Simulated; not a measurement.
# Electron bands of TlBiSe₂

TlBiSe₂ in the trigonal space group R3̄m, with a = 4.204 Å and c = 21.766 Å. These bands were taken from an LDA calculation by the program (a plane-wave cutoff of 420 eV and 12 × 12 × 12 k-points). Dots are the computed points. Zero is the top of the valence band.

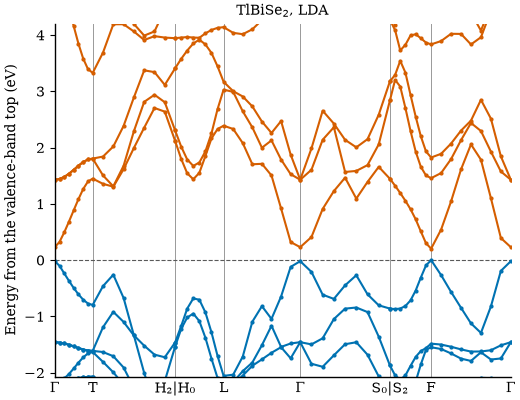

Both band edges lie at F on this path. The gap is 0.20 eV and direct on this path, to within 0.01 eV. No spin–orbit coupling is included, which for Bi and Tl changes the bands noticeably.

| point | highest filled (eV) | lowest empty (eV) | difference (eV) |
| --- | --- | --- | --- |
| Γ | −0.02 | 0.23 | 0.25 |
| T | −0.80 | 1.45 | 2.24 |
| H₂ | −1.46 | 2.12 | 3.58 |
| H₀ | −1.46 | 2.12 | 3.58 |
| L | −2.06 | 2.39 | 4.45 |
| S₀ | −0.86 | 1.45 | 2.31 |
| S₂ | −0.86 | 1.45 | 2.31 |
| F | 0.00 | 0.20 | 0.20 |

Measured cost of the runs behind these results (LDA, TlBiSe2, 4 atoms, k-mesh 12×12×12, cutoff 420 eV), all on 2 threads of AMD EPYC 9R45 (Zen 5), shared host:

| run | dense mesh | wall time |
| --- | --- | --- |
| cell relaxation | – | 12 s |
| SCF, dense-mesh levels and bands, from a saved state | 18×18×18 | 16 s |
